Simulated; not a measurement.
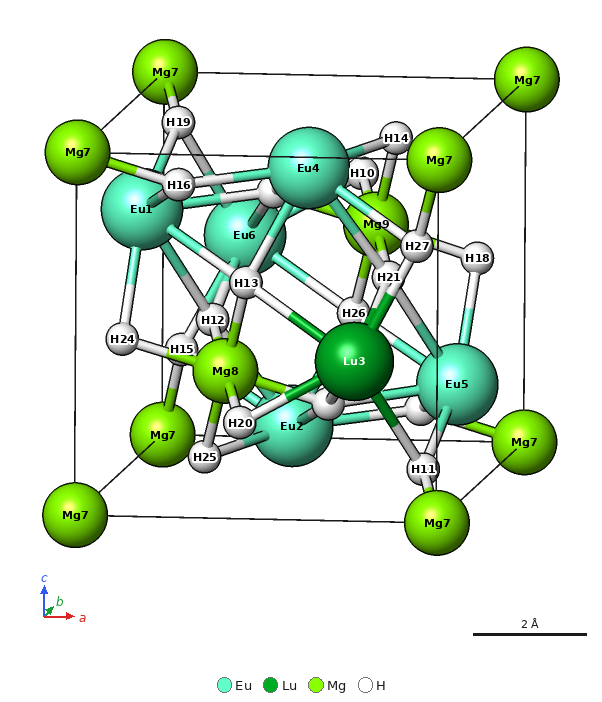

**Figure 1.** The structure as given in the input (ball-and-stick view of the cell of the calculation, seen slightly off an axis; atoms are numbered from 1 in the order of the input). An atom can appear more than once, as a periodic image.

**Single-point calculation of Eu₅LuMg₃H₁₈ (part 1 of 2)**

System: Eu₅LuMg₃H₁₈ (27 atoms in the cell).
Method: DFT PBEsol, scalar-relativistic, plane waves, PAW, spin-polarised.

The structure derives from an entry of the Crystallography Open Database. It belongs to a series of runs on one base structure; here: search for the state of the open shells. Figures and captions count atoms from 1; the log counts them from 0 in places.

### Input
```yaml
crystal:
  lattice:
    - [5.2934548973, 2.8e-09, 3.8982841918]
    - [-2.646727451, 4.5842664134, 3.8982841918]
    - [-2.6467274462, -4.5842664162, 3.8982841918]
  atoms:
    - { symbol: Eu, position: [0.0809214343, 0.4179473496, 0.7525516981], spin: 6.0 }
    - { symbol: Eu, position: [0.4193779742, 0.7543095137, 0.0876096314], spin: -6.0 }
    - { symbol: Lu, position: [0.7509143236, 0.0844323869, 0.4209426857] }
    - { symbol: Eu, position: [0.5826233763, 0.2460416393, 0.914776882], spin: 6.0 }
    - { symbol: Eu, position: [0.9154850064, 0.5840651777, 0.2503348973], spin: -6.0 }
    - { symbol: Eu, position: [0.2482473398, 0.90898052, 0.5751268541], spin: -6.0 }
    - { symbol: Mg, position: [0.0015084699, 0.0029836199, -0.0005319537] }
    - { symbol: Mg, position: [0.3362399985, 0.3267702206, 0.3325299962] }
    - { symbol: Mg, position: [0.6688430366, 0.6635418063, 0.6682900352] }
    - { symbol: H, position: [0.5651164848, 0.9323622162, 0.7476150774] }
    - { symbol: H, position: [0.9002945745, 0.2623944654, 0.0877821282] }
    - { symbol: H, position: [0.2343421178, 0.5991742272, 0.411288642] }
    - { symbol: H, position: [0.4143166497, 0.2314301518, 0.5988182931] }
    - { symbol: H, position: [0.7466538952, 0.5644877181, 0.9301692622] }
    - { symbol: H, position: [0.0768183142, 0.900021985, 0.2585784025] }
    - { symbol: H, position: [0.2628047081, 0.0797431801, 0.8990808225] }
    - { symbol: H, position: [0.6001550816, 0.4136913334, 0.227827193] }
    - { symbol: H, position: [0.9286109717, 0.7508092976, 0.5610206272] }
    - { symbol: H, position: [0.1035762783, 0.7360955153, 0.9212493075] }
    - { symbol: H, position: [0.4383505936, 0.0714082678, 0.2489205361] }
    - { symbol: H, position: [0.7672739389, 0.4019021019, 0.5830135988] }
    - { symbol: H, position: [0.4024092096, 0.5881806895, 0.7693041224] }
    - { symbol: H, position: [0.7329128986, 0.9260170427, 0.1022296308] }
    - { symbol: H, position: [0.0693647262, 0.2496338014, 0.4316725303] }
    - { symbol: H, position: [0.252669549, 0.4414806915, 0.0686749689] }
    - { symbol: H, position: [0.5835019789, 0.7681522947, 0.3987790051] }
    - { symbol: H, position: [0.9171069324, 0.1025676851, 0.7385713986] }
basis:
  ecutwfc: 420
kpoints:
  mp_grid: { grid: [1, 1, 1], shift: [0.0, 0.0, 0.0] }
hamiltonian:
  xc: pbesol
scf:
  occupations: { method: gaussian, width: 0.05 }
output:
  forces: true
  stress: true
  eigenvalues: true
  populations: true
magnetization:
  spin_polarized: true
```

Machine: 8 threads of Arm Neoverse V1, 24 GiB of memory available, shared host.

Launch command:
```bash
dft run input.yaml --threads 8 --pin off --max-ram 14336MiB --backend cpu --events-out ev --progress --plain --runs-dir out
```

### Log
```
Warning: where an SCF of this run starts from atoms to list the orders of its open shells, Eu (sites 0, 3, from 0) starts with 6.32 μB on its 4f shell, in the place of the 6.00 μB that the deck gives it: an open f shell starts with all that it can hold by Hund's first rule. To start from spheres of the given moment, type scf.initial_density.shell_occupations: []
Warning: where an SCF of this run starts from atoms to list the orders of its open shells, Eu (sites 1, 4, 5, from 0) starts with -6.32 μB on its 4f shell, in the place of the -6.00 μB that the deck gives it: an open f shell starts with all that it can hold by Hund's first rule. To start from spheres of the given moment, type scf.initial_density.shell_occupations: []
Eu: projections on atomic orbitals take those of the free atom [Kr 4d10] 4f7 5s2 5p6 5d0 6s2, of charge +0.00 (hamiltonian.pseudopotentials.projection_atoms); the dataset's partial waves leave at most 1.0e-3 of an orbital's norm unspanned inside its sphere
Lu: projections on atomic orbitals take those of the free atom [Kr 4d10] 4f14 5s2 5p6 5d1 6s2, of charge +0.00 (hamiltonian.pseudopotentials.projection_atoms); the dataset's partial waves leave at most 5.1e-5 of an orbital's norm unspanned inside its sphere
Engine: dft, aarch64-unknown-linux-gnu
Pseudopotentials: kind: paw
Pseudopotential: Eu, paw, valence charge 17, recommended cutoff 420 eV (normal), Eu.paw
Pseudopotential: Lu, paw, valence charge 25, recommended cutoff 420 eV (normal), Lu.paw
Pseudopotential: Mg, paw, valence charge 10, recommended cutoff 420 eV (normal), Mg.paw
Pseudopotential: H, paw, valence charge 1, recommended cutoff 420 eV (normal), H.paw
Functional definition: PBEsol
  exchange = pbesol_x
  correlation = pbesol_c
Crystal: 27 atoms, lattice volume = 283.794 Å³
Basis set: ecut = 420 eV, 5515 PW (Γ), exchange–correlation on 90×90×90 points (8 copies of the dense FFT grid, shifted against one another)
Bands: 121, of which v1, the nominal top of the filled ones, is band 79 counted from 1 (78 counted from 0)
Symmetry: 1 space group operations
Space group: P1 (ITA 1), of the structure as read, at distance tolerance 6.6e-5 Å
Magnetic group: BNS 1.1 (UNI 1), of the structure as read, at distance tolerance 6.6e-5 Å
k-points: 1
Non-local potential: Eu, projectors of the file, l = 0: 3, l = 1: 2, l = 2: 2, l = 3: 3
Non-local potential: Lu, projectors of the file, l = 0: 3, l = 1: 2, l = 2: 2, l = 3: 3
Non-local potential: Mg, projectors of the file, l = 0: 3, l = 1: 2, l = 2: 1
Non-local potential: H, projectors of the file, l = 0: 2, l = 1: 1
PAW form: soft (Blöchl's): semilocal exchange-correlation on the pseudo side does not see the compensation charge
PAW frozen core: Eu, regenerated for the run's functional, and the local potential with it (the file was generated under x = pbe(κ = 0.804, μ = 0.2195149727645171), c = pbe(β = 0.06672455060314922))
PAW frozen core: Lu, regenerated for the run's functional, and the local potential with it (the file was generated under x = pbe(κ = 0.804, μ = 0.2195149727645171), c = pbe(β = 0.06672455060314922))
PAW frozen core: Mg, regenerated for the run's functional, and the local potential with it (the file was generated under x = pbe(κ = 0.804, μ = 0.2195149727645171), c = pbe(β = 0.06672455060314922))
PAW one-centre angular grid: Eu, 590 points (default); XC on 64 Gauss nodes
PAW one-centre angular grid: Lu, 590 points (default); XC on 64 Gauss nodes
PAW one-centre angular grid: Mg, 110 points (default); XC on 64 Gauss nodes
PAW one-centre angular grid: H, 110 points (default); XC on 64 Gauss nodes
Initial density: superposition of atomic densities (chi_scale 0.1, normalization cell, long waves kept (reshape's long-wave potential 0.27 eV rms))
Starting moments: Σ|m| = 30 μB on 5 of 27 sites
Initial wavefunctions: pseudopotential atomic-orbital guess
Functional: x = pbesol(κ = 0.804, μ = 0.12345679012345678), c = pbesol(β = 0.046)
SCF iter   1: F=—  HF=-63966.306767 eV  |F-HF|=—  |Δ(HF+E_count)|=         —  Δρ=3.74e-2 (↑3.74e-2 ↓3.66e-2)  dr2=2.25e1  dr2_m=3.68e-1  M=-6.655 μB ∫|m|=32.548 μB  β_m=0.30  ethr=3.10e-3  ⟨swp⟩=6.5  Hψ=1117  notcnv=0
Mixer restart at iter 1: flushing history
preconditioner: auto → Resta (q_TF=auto, 2.475 Å⁻¹)  ε∞=5.7  [insulator: Δε(μ)=0.121 eV  Ē_g=10.990 eV  σ=0.050 eV  W_gap=0.51  n_scr=80 (ndim 8)  ℏωp=23.7 eV  f_vac=0.000  D(μ)=35.44/eV (n_scr^D=496)  ε∞_Penn≈5.7]
spin=Collinear: Resta preconditioning applied to the charge; magnetization (m = ρ↑ − ρ↓) channel mixes plain (no charge-response kernel on spin).
SCF iter   2: F=—  HF=-63962.535064 eV  |F-HF|=—  |Δ(HF+E_count)|=    3.77e0  Δρ=2.62e-2 (↑2.62e-2 ↓2.53e-2)  dr2=7.62e0  dr2_m=4.71e-1  M=-6.715 μB ∫|m|=33.078 μB  β_m=0.50  ethr=3.10e-3  ⟨swp⟩=4.0  Hψ=415  notcnv=0  defer=63
preconditioner: auto → Kerker (q_TF=auto, 2.475 Å⁻¹)  [metal: Δε(μ)=0.024 eV  Ē_g=10.993 eV  σ=0.050 eV  W_gap=0.26  n_scr=80 (ndim 8)  ℏωp=23.7 eV  f_vac=0.000  D(μ)=33.00/eV (n_scr^D=466)]
spin=Collinear: Kerker preconditioning applied to the charge; magnetization (m = ρ↑ − ρ↓) channel mixes plain (no charge-response kernel on spin).
SCF iter   3: F=—  HF=-63961.332227 eV  |F-HF|=—  |Δ(HF+E_count)|=    1.20e0  Δρ=1.02e-2 (↑1.02e-2 ↓1.02e-2)  dr2=7.44e-1  dr2_m=1.14e-1  M=-6.701 μB ∫|m|=33.775 μB  β_m=0.54  ethr=3.10e-3  ⟨swp⟩=3.5  Hψ=408  notcnv=0  defer=63
SCF iter   4: F=—  HF=-63961.903877 eV  |F-HF|=—  |Δ(HF+E_count)|=   5.72e-1  Δρ=1.04e-2 (↑9.10e-3 ↓1.04e-2)  dr2=6.25e-1  dr2_m=1.11e-1  M=-6.656 μB ∫|m|=34.259 μB  β_m=0.61  ethr=4.71e-4  ⟨swp⟩=4.0  Hψ=611  notcnv=0  defer=63
SCF iter   5: F=—  HF=-63962.529507 eV  |F-HF|=—  |Δ(HF+E_count)|=   6.26e-1  Δρ=9.74e-3 (↑8.36e-3 ↓9.74e-3)  dr2=5.00e-1  dr2_m=9.69e-2  M=-6.586 μB ∫|m|=34.551 μB  β_m=0.58  ethr=3.95e-4  ⟨swp⟩=3.5  Hψ=559  notcnv=0  defer=63
SCF iter   6: F=—  HF=-63963.075437 eV  |F-HF|=—  |Δ(HF+E_count)|=   5.46e-1  Δρ=2.32e-3 (↑2.32e-3 ↓2.31e-3)  dr2=6.31e-2  dr2_m=2.92e-3  M=-6.412 μB ∫|m|=34.840 μB  β_m=0.69  ethr=3.16e-4  ⟨swp⟩=4.0  Hψ=460  notcnv=0  defer=63
SCF iter   7: F=—  HF=-63963.095824 eV  |F-HF|=—  |Δ(HF+E_count)|=   2.04e-2  Δρ=1.29e-3 (↑1.27e-3 ↓1.29e-3)  dr2=1.80e-2  dr2_m=1.36e-3  M=-6.300 μB ∫|m|=34.910 μB  β_m=0.84  ethr=4.00e-5  ⟨swp⟩=3.5  Hψ=422  notcnv=0  defer=63
SCF iter   8: F=—  HF=-63963.101125 eV  |F-HF|=—  |Δ(HF+E_count)|=   5.30e-3  Δρ=4.21e-4 (↑4.21e-4 ↓3.86e-4)  dr2=1.90e-3  dr2_m=2.02e-4  M=-6.185 μB ∫|m|=34.956 μB  β_m=0.92  ethr=1.14e-5  ⟨swp⟩=2.0  Hψ=452  notcnv=0  defer=65
SCF iter   9: F=—  HF=-63963.102246 eV  |F-HF|=—  |Δ(HF+E_count)|=   1.12e-3  Δρ=2.40e-4 (↑2.40e-4 ↓2.27e-4)  dr2=3.85e-4  dr2_m=6.75e-5  M=-6.119 μB ∫|m|=34.999 μB  β_m=0.90  ethr=1.20e-6  ⟨swp⟩=3.0  Hψ=467  notcnv=0  defer=68
SCF iter  10: F=—  HF=-63963.102343 eV  |F-HF|=—  |Δ(HF+E_count)|=   9.69e-5  Δρ=1.80e-4 (↑1.36e-4 ↓1.80e-4)  dr2=2.06e-4  dr2_m=3.30e-5  M=-6.106 μB ∫|m|=35.005 μB  β_m=0.79  ethr=2.44e-7  ⟨swp⟩=2.0  Hψ=398  notcnv=0  defer=68
SCF iter  11: F=—  HF=-63963.102334 eV  |F-HF|=—  |Δ(HF+E_count)|=   8.15e-6  Δρ=1.04e-4 (↑6.13e-5 ↓1.04e-4)  dr2=6.47e-5  dr2_m=8.02e-6  M=-6.100 μB ∫|m|=35.007 μB  β_m=0.89  ethr=1.31e-7  ⟨swp⟩=2.0  Hψ=400  notcnv=0  defer=68
SCF iter  12: F=—  HF=-63963.112718 eV  |F-HF|=—  |Δ(HF+E_count)|=   1.04e-2  Δρ=2.97e-5 (↑2.32e-5 ↓2.97e-5)  dr2=7.58e-6  dr2_m=7.24e-7  M=-6.098 μB ∫|m|=35.007 μB  β_m=0.87  ethr=4.10e-8  ⟨swp⟩=2.0  Hψ=374  notcnv=0  defer=68
SCF iter  13: F=—  HF=-63963.112716 eV  |F-HF|=—  |Δ(HF+E_count)|=   1.40e-6  Δρ=1.87e-5 (↑1.53e-5 ↓1.87e-5)  dr2=2.72e-6  dr2_m=2.15e-7  M=-6.098 μB ∫|m|=35.007 μB  β_m=0.76  ethr=4.80e-9  ⟨swp⟩=3.0  Hψ=520  notcnv=0  defer=68
SCF iter  14: F=—  HF=-63963.112715 eV  |F-HF|=—  |Δ(HF+E_count)|=   8.76e-7  Δρ=1.11e-5 (↑5.19e-6 ↓1.11e-5)  dr2=8.43e-7  dr2_m=7.06e-8  M=-6.098 μB ∫|m|=35.008 μB  β_m=0.88  ethr=1.72e-9  ⟨swp⟩=3.0  Hψ=409  notcnv=0  defer=68
SCF iter  15: F=—  HF=-63963.112716 eV  |F-HF|=—  |Δ(HF+E_count)|=   6.72e-7  Δρ=7.51e-6 (↑5.24e-6 ↓7.51e-6)  dr2=3.65e-7  dr2_m=4.47e-8  M=-6.098 μB ∫|m|=35.008 μB  β_m=0.82  ethr=5.33e-10  ⟨swp⟩=2.0  Hψ=394  notcnv=0  defer=68
SCF iter  16: F=—  HF=-63963.112716 eV  |F-HF|=—  |Δ(HF+E_count)|=   5.14e-8  Δρ=3.41e-6 (↑2.70e-6 ↓3.41e-6)  dr2=7.45e-8  dr2_m=9.23e-9  M=-6.098 μB ∫|m|=35.008 μB  β_m=0.72  ethr=2.31e-10  ⟨swp⟩=2.0  Hψ=400  notcnv=0  defer=68
SCF iter  17: F=—  HF=-63963.112716 eV  |F-HF|=—  |Δ(HF+E_count)|=   6.98e-9  Δρ=2.15e-6 (↑2.15e-6 ↓2.02e-6)  dr2=3.94e-8  dr2_m=4.66e-9  M=-6.098 μB ∫|m|=35.008 μB  β_m=0.78  ethr=4.71e-11  ⟨swp⟩=3.0  Hψ=385  notcnv=0  defer=68
SCF iter  18: F=-63963.112716 eV  HF=-63963.112716 eV  |F-HF|=1.87e-8  |Δ(HF+E_count)|=   2.12e-8  Δρ=2.40e-6 (↑7.94e-7 ↓2.40e-6)  dr2=1.92e-8  dr2_m=3.95e-9  M=-6.098 μB ∫|m|=35.008 μB  ethr=2.50e-11  ⟨swp⟩=14.5  Hψ=2219  notcnv=0
SCF 1 converged in 18 iterations: F = -63963.112716 eV  dr2 = 1.92e-8
  greatest PAW one-centre occupation: 1.000 electrons in one spin orbital (limit 2), on the Mg atom at site 6 (counted from 0), in its partial waves of l = 0
```

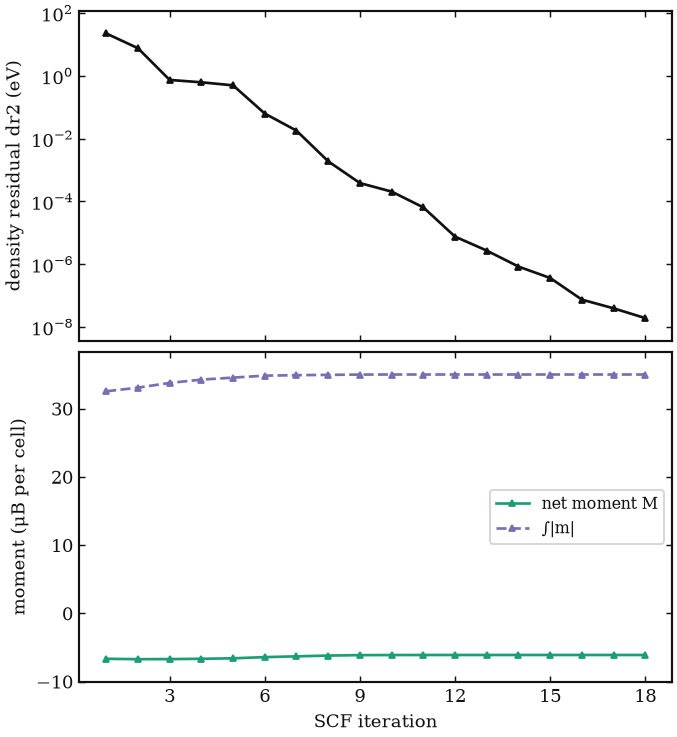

**Figure 2.** Convergence of the self-consistent field: density residual dr2 and magnetic moment against the SCF iteration. The residual falls at every step. The net moment goes from −6.7 to −6.1 μB per cell.

```
WARN: an SCF from ferromagnetic starting moments (-6.66, -6.61, 0.00, -6.64, -6.60, -6.61, 0.00, 0.00, 0.00, 0.00, 0.00, 0.00, 0.00, 0.00, 0.00, 0.00, 0.00, 0.00, 0.00, 0.00, 0.00, 0.00, 0.00, 0.00, 0.00, 0.00, 0.00 Bohr magnetons, atom by atom) was not made, by what the run has read of turns of its moments that order reads lower: the deck asks for what bars it, or types moments that do (magnetization.spin_polarized, in the input reference, names some of the keys), or the run goes by scf.lower_state_search: light, the default, which as a rule tries one only behind a close that has lost an order of both signs, or on which an open d or half-filled 4f shell of a PAW file has lost a moment that was set nearer to Hund's than to what is left; or, under a Hubbard U, one that names an f shell that the input leaves bare beside given moments, or a larger moment for a shell of low spin that is given one. standard, with a start from the atoms, tries one behind each close (in a relaxation, ahead of its steps or at their end). To set out from that order, type those moments (crystal.atoms[].spin; where shells were raised to Hund's moment, beside crystal.symmetry.detect: false) under scf.lower_state_search: light. The bands of the close that named these starting moments, or of the one ahead of a search that led to it (under cold or Methfessel-Paxton smearing those of the Gaussian ahead of it) read a cost of -253.26 meV for the turn to them, carried on from a small turn
SCF converged after 18 iterations
Magnetization: -6.0980 μB (75.9510 up, 82.0490 down)
Absolute magnetization: 35.0091 μB (∫|ρ↑−ρ↓|, with the PAW one-centre terms)
```

Run time: the PBEsol single point behind this (27 atoms in its input) needed 4 s of wall time on 8 threads of Arm Neoverse V1. The machine was shared, so the time is rough. The program was a development build.
